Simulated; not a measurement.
**[Li(H2O)4]+ (LiH8O4+): a spread of methods and bases**

How do the results and run time of [Li(H2O)4]+ (LiH8O4+) respond when the settings are drawn wide?

Method: the settings change from run to run; program: unnamed code, Gaussian basis.

### 1 The molecule

The geometry comes from an earlier relaxation with r2SCAN-D4/def2-SVP; it is a stationary point, not always the lowest conformer.

13 atoms, charge 1, spin multiplicity 1.

Atoms are counted from 1 here; the program's logs count them from 0.

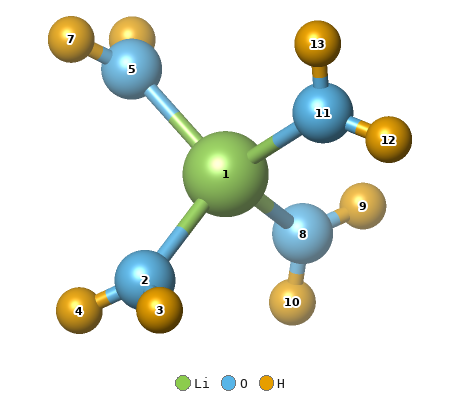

The structure; lithium green, oxygen blue, hydrogen amber; atoms are numbered from 1 in the order of the file.

### 2 BLYP/6-31++G**

Options: a grid of angular degree 47, D3(BJ) with three-body dispersion.

File in.yaml:

```yaml
crystal:
  periodic: [false, false, false]
  atoms:
    - {symbol: Li, position_ang: [-0.002269, 0.000669, 0.002196]}
    - {symbol: O, position_ang: [0.108653, 0.389820, 1.885999]}
    - {symbol: H, position_ang: [-0.462485, 0.024817, 2.575505]}
    - {symbol: H, position_ang: [0.773139, 0.908332, 2.359305]}
    - {symbol: O, position_ang: [1.770796, -0.389782, -0.642817]}
    - {symbol: H, position_ang: [2.177069, -0.016941, -1.437070]}
    - {symbol: H, position_ang: [2.469165, -0.911295, -0.224891]}
    - {symbol: O, position_ang: [-0.725329, 1.514229, -0.945713]}
    - {symbol: H, position_ang: [-1.127976, 1.542615, -1.824035]}
    - {symbol: H, position_ang: [-0.841727, 2.404779, -0.587471]}
    - {symbol: O, position_ang: [-1.154448, -1.513963, -0.298140]}
    - {symbol: H, position_ang: [-2.120138, -1.555119, -0.302122]}
    - {symbol: H, position_ang: [-0.864451, -2.398150, -0.560756]}
basis:
  gaussian: {orbitals: "6-31++G**", final_grid: {core_spheres: 20, valence_spheres: 16, degree: 47}}
total_charge: 1
hamiltonian: {xc: {name: BLYP}, dispersion: d3bjatm}
scf: {omitted_lower_state_checks: [starts]}
output: {forces: true}
```

Command:

```console
$ dft run in.yaml --threads 4 --pin off --events-out ev --progress --plain --max-ram 3916MiB
```

What it wrote (excerpt; [...] marks lines left out):

```text
Functional definition: BLYP
  name "BLYP"
  cite "Becke, Phys. Rev. A 38, 3098 (1988) doi:10.1103/PhysRevA.38.3098"
  cite "Lee, Yang & Parr, Phys. Rev. B 37, 785 (1988) doi:10.1103/PhysRevB.37.785"
[...]
1283 factors; their error is unknown
[...]
mean field -8520.11893539 eV, -313.1085957317 hartree, gradient 1.4e-5 eV, S^2 0.000000; 0 other end points of the search recorded, 0 dependent functions left out
[...]
reference -8520.11939513 eV, -313.1086126267 hartree; 21, 21 occupied and 122, 122 virtual orbitals, 1283 factors
Total energy: -8520.46539072 eV, -313.1213277301 hartree
Atom 0 at    -0.002269     0.000669     0.002196 Å, force    -0.001627     0.000149     0.001572 eV/Å
Atom 1 at     0.108653     0.389820     1.885999 Å, force    -0.020078    -0.023233    -0.292513 eV/Å
Atom 2 at    -0.462485     0.024817     2.575505 Å, force    -0.342223    -0.231135     0.271828 eV/Å
Atom 3 at     0.773139     0.908332     2.359305 Å, force     0.376949     0.285091     0.155786 eV/Å
Atom 4 at     1.770796    -0.389782    -0.642817 Å, force    -0.276687     0.023132     0.095962 eV/Å
Atom 5 at     2.177069    -0.016941    -1.437070 Å, force     0.113599     0.234421    -0.419230 eV/Å
Atom 6 at     2.469165    -0.911295    -0.224891 Å, force     0.293385    -0.287943     0.282474 eV/Å
Atom 7 at    -0.725329     1.514229    -0.945713 Å, force     0.137469    -0.229393     0.118613 eV/Å
Atom 8 at    -1.127976     1.542615    -1.824035 Å, force    -0.181473    -0.078568    -0.457871 eV/Å
Atom 9 at    -0.841727     2.404779    -0.587471 Å, force    -0.010838     0.412941     0.266158 eV/Å
Atom 10 at    -1.154448    -1.513963    -0.298140 Å, force     0.162844     0.235300     0.077364 eV/Å
Atom 11 at    -2.120138    -1.555119    -0.302122 Å, force    -0.494835     0.071423     0.024558 eV/Å
Atom 12 at    -0.864451    -2.398150    -0.560756 Å, force     0.243515    -0.412184    -0.124701 eV/Å
Dipole moment:    -0.000394    -0.000267     0.001595 e Å
Checks for a lower state left out: starts
```

Run time: 3.4 s. Hardware: 4 threads of Arm Neoverse V1, shared host.

Largest force 0.501 eV/Å.

### 3 PBEsol/aug-cc-pVDZ

Changes to in.yaml since step 2:

```diff
@@ -17,6 +17,5 @@
 basis:
-  gaussian: {orbitals: "6-31++G**", final_grid: {core_spheres: 20, valence_spheres: 16, degree: 47}}
+  gaussian: {orbitals: aug-cc-pVDZ}
 total_charge: 1
-hamiltonian: {xc: {name: BLYP}, dispersion: d3bjatm}
-scf: {omitted_lower_state_checks: [starts]}
+hamiltonian: {xc: {name: PBEsol}}
 output: {forces: true}
```

Same command.

What it wrote (excerpt; [...] marks lines left out):

```text
Functional definition: PBEsol
  name "PBEsol"
  cite "Perdew et al., Phys. Rev. Lett. 100, 136406 (2008) doi:10.1103/PhysRevLett.100.136406"
  cite "Perdew, Burke & Ernzerhof, Phys. Rev. Lett. 77, 3865 (1996) doi:10.1103/PhysRevLett.77.3865"
  parent pbesol
[...]
1398 factors; their error is unknown
[...]
mean field -8483.36225936 eV, -311.7578128021 hartree, gradient 2.5e-5 eV, S^2 0.000000; 0 other end points of the search recorded, 0 dependent functions left out
[...]
reference -8483.36232290 eV, -311.7578151369 hartree; 21, 21 occupied and 166, 166 virtual orbitals, 1398 factors
Total energy: -8483.36232290 eV, -311.7578151369 hartree
Atom 0 at    -0.002269     0.000669     0.002196 Å, force    -0.001124     0.000283     0.001134 eV/Å
Atom 1 at     0.108653     0.389820     1.885999 Å, force    -0.022775    -0.044531    -0.370552 eV/Å
[...]
Atom 3 at     0.773139     0.908332     2.359305 Å, force     0.297467     0.231688     0.173489 eV/Å
Atom 4 at     1.770796    -0.389782    -0.642817 Å, force    -0.349667     0.044366     0.124434 eV/Å
Atom 5 at     2.177069    -0.016941    -1.437070 Å, force     0.144335     0.174823    -0.347681 eV/Å
Atom 6 at     2.469165    -0.911295    -0.224891 Å, force     0.278135    -0.233913     0.203085 eV/Å
Atom 7 at    -0.725329     1.514229    -0.945713 Å, force     0.163260    -0.293311     0.161328 eV/Å
Atom 8 at    -1.127976     1.542615    -1.824035 Å, force    -0.162920    -0.019781    -0.382534 eV/Å
Atom 9 at    -0.841727     2.404779    -0.587471 Å, force    -0.033442     0.369429     0.181319 eV/Å
Atom 10 at    -1.154448    -1.513963    -0.298140 Å, force     0.212071     0.298879     0.084962 eV/Å
Atom 11 at    -2.120138    -1.555119    -0.302122 Å, force    -0.417708     0.014036     0.009471 eV/Å
Atom 12 at    -0.864451    -2.398150    -0.560756 Å, force     0.156219    -0.369857    -0.109944 eV/Å
Dipole moment:    -0.000318    -0.000252     0.001419 e Å
```

Run time: 2.3 s. Hardware: 4 threads of Arm Neoverse V1, shared host.

Largest force 0.418 eV/Å.

### 4 wB97X/def2-SVPD

Options: coordinates scaled by 0.96.

File in.yaml:

```yaml
crystal:
  periodic: [false, false, false]
  atoms:
    - {symbol: Li, position_ang: [-0.002179, 0.000642, 0.002108]}
    - {symbol: O, position_ang: [0.104307, 0.374227, 1.810559]}
    - {symbol: H, position_ang: [-0.443985, 0.023825, 2.472485]}
    - {symbol: H, position_ang: [0.742213, 0.871998, 2.264933]}
    - {symbol: O, position_ang: [1.699964, -0.374191, -0.617105]}
    - {symbol: H, position_ang: [2.089987, -0.016263, -1.379587]}
    - {symbol: H, position_ang: [2.370399, -0.874843, -0.215895]}
    - {symbol: O, position_ang: [-0.696315, 1.453660, -0.907885]}
    - {symbol: H, position_ang: [-1.082857, 1.480910, -1.751073]}
    - {symbol: H, position_ang: [-0.808058, 2.308588, -0.563972]}
    - {symbol: O, position_ang: [-1.108270, -1.453405, -0.286215]}
    - {symbol: H, position_ang: [-2.035332, -1.492915, -0.290038]}
    - {symbol: H, position_ang: [-0.829873, -2.302224, -0.538325]}
basis:
  gaussian: {orbitals: def2-SVPD}
total_charge: 1
hamiltonian: {xc: {name: wB97X}}
```

Launched as before.

What it wrote (excerpt; [...] marks lines left out):

```text
Functional definition: wB97X
  name "wB97X"
  cite "Chai & Head-Gordon, J. Chem. Phys. 128, 084106 (2008) doi:10.1063/1.2834918"
  cite "Becke, J. Chem. Phys. 107, 8554 (1997) doi:10.1063/1.475007"
[...]
  # The coefficients of nought are those of the uniform gas.
[...]
      + exact_x_lr(omega)
[...]
      + integral(e_c_pw_opposite_spin*poly(b97_u_opposite, 1, cos1, cos2, cos3, cos4))
1401 factors; their error is unknown
601 factors; integrals over basis functions are off by at most 3.1e-6 eV
[...]
mean field -8513.50841969 eV, -312.8656637604 hartree, gradient 5.9e-5 eV, S^2 0.000000; 0 other end points of the search recorded, 0 dependent functions left out
reference -8513.50836905 eV, -312.8656618993 hartree; 21, 21 occupied and 147, 147 virtual orbitals, 1401 factors
Total energy: -8513.50836905 eV, -312.8656618993 hartree
```

Run time: 4.6 s. Hardware: 4 threads of Arm Neoverse V1, shared host.

### 5 B2GP-PLYP/def2-mTZVPP

Options: unrestricted orbitals.

File in.yaml:

```yaml
crystal:
  periodic: [false, false, false]
  atoms:
    - {symbol: Li, position_ang: [-0.002269, 0.000669, 0.002196]}
    - {symbol: O, position_ang: [0.108653, 0.389820, 1.885999]}
    - {symbol: H, position_ang: [-0.462485, 0.024817, 2.575505]}
    - {symbol: H, position_ang: [0.773139, 0.908332, 2.359305]}
    - {symbol: O, position_ang: [1.770796, -0.389782, -0.642817]}
    - {symbol: H, position_ang: [2.177069, -0.016941, -1.437070]}
    - {symbol: H, position_ang: [2.469165, -0.911295, -0.224891]}
    - {symbol: O, position_ang: [-0.725329, 1.514229, -0.945713]}
    - {symbol: H, position_ang: [-1.127976, 1.542615, -1.824035]}
    - {symbol: H, position_ang: [-0.841727, 2.404779, -0.587471]}
    - {symbol: O, position_ang: [-1.154448, -1.513963, -0.298140]}
    - {symbol: H, position_ang: [-2.120138, -1.555119, -0.302122]}
    - {symbol: H, position_ang: [-0.864451, -2.398150, -0.560756]}
basis:
  gaussian: {orbitals: def2-mTZVPP}
total_charge: 1
magnetization: {spin_polarized: true, initial_magnetization: 0}
hamiltonian: {xc: {name: B2GP-PLYP}}
scf: {omitted_lower_state_checks: [starts]}
output: {forces: true}
```

Same command.

What it wrote (excerpt; [...] marks lines left out):

```text
Functional definition: B2GP-PLYP
  name "B2GP-PLYP"
  cite "Karton, Tarnopolsky, Lamère, Schatz & Martin, J. Phys. Chem. A 112, 12868 (2008) doi:10.1021/jp801805p"
  cite "Becke, Phys. Rev. A 38, 3098 (1988) doi:10.1103/PhysRevA.38.3098"
  cite "Lee, Yang & Parr, Phys. Rev. B 37, 785 (1988) doi:10.1103/PhysRevB.37.785"
[...]
1401 factors; integrals over basis functions are off by at most 1.2e-3 eV
[...]
mean field -8506.23788081 eV, -312.5984763845 hartree, gradient 2.0e-6 eV, S^2 0.000000; 0 other end points of the search recorded, 0 dependent functions left out
4 core orbitals not correlated: weight in the atoms' cores, before any rotation towards them, 1.000 or more for the frozen orbitals, at most 0.000 for the correlated occupied ones
reference -8506.23798405 eV, -312.5984801788 hartree; 17, 17 occupied and 126, 126 virtual orbitals, 1401 factors
[...]
Atom 4 at     1.770796    -0.389782    -0.642817 Å, force     0.387726    -0.055022    -0.133829 eV/Å
Atom 5 at     2.177069    -0.016941    -1.437070 Å, force    -0.141706    -0.076516     0.196644 eV/Å
Atom 6 at     2.469165    -0.911295    -0.224891 Å, force    -0.206429     0.123614    -0.074367 eV/Å
Atom 7 at    -0.725329     1.514229    -0.945713 Å, force    -0.179867     0.325748    -0.184144 eV/Å
Atom 8 at    -1.127976     1.542615    -1.824035 Å, force     0.112860    -0.049994     0.219681 eV/Å
Atom 9 at    -0.841727     2.404779    -0.587471 Å, force     0.049424    -0.245175    -0.057037 eV/Å
Atom 10 at    -1.154448    -1.513963    -0.298140 Å, force    -0.235513    -0.324635    -0.090949 eV/Å
Atom 11 at    -2.120138    -1.555119    -0.302122 Å, force     0.244140     0.053062     0.012378 eV/Å
Atom 12 at    -0.864451    -2.398150    -0.560756 Å, force    -0.034959     0.240396     0.070154 eV/Å
Dipole moment:    -0.000312    -0.000235     0.001425 e Å
Checks for a lower state left out: starts
```

Run time: 11 s. Hardware: 4 threads of Arm Neoverse V1, shared host; peak memory 0.9 GiB.

Largest force 0.415 eV/Å, ⟨S²⟩ 0.000.

### 6 The runs in one table

| level | charge | multiplicity | geometry | functions | energy (eV) | time |
| --- | --- | --- | --- | --- | --- | --- |
| BLYP/6-31++G** | 1 | 1 | relaxed | 143 | -8520.465 | 3.4 s |
| PBEsol/aug-cc-pVDZ | 1 | 1 | relaxed | 187 | -8483.362 | 2.3 s |
| wB97X/def2-SVPD | 1 | 1 | scaled | 168 | -8513.508 | 4.6 s |
| B2GP-PLYP/def2-mTZVPP | 1 | 1 | relaxed | 147 | -8516.574 | 11 s |

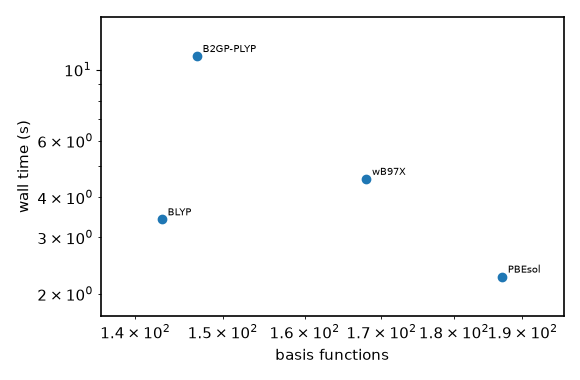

Wall time against the number of basis functions (shared host).

### 7 Results

| quantity | value |
| --- | --- |
| runs | 4 |
| quickest | PBEsol/aug-cc-pVDZ, 2.3 s |
| slowest | B2GP-PLYP/def2-mTZVPP, 11 s |
| spread of total energies, same state and geometry | 37.1 eV |

**Reading.** Run time spans a factor of 5, from PBEsol/aug-cc-pVDZ to B2GP-PLYP/def2-mTZVPP. The jobs differ in tasks and options as well as level. Total energies at one charge and spin differ by 37 eV between levels, so only differences within one level mean anything. At the r2SCAN-D4/def2-SVP geometry and in the same state, the sound runs without point charges leave forces up to 0.50 eV/Å (BLYP/6-31++G**).
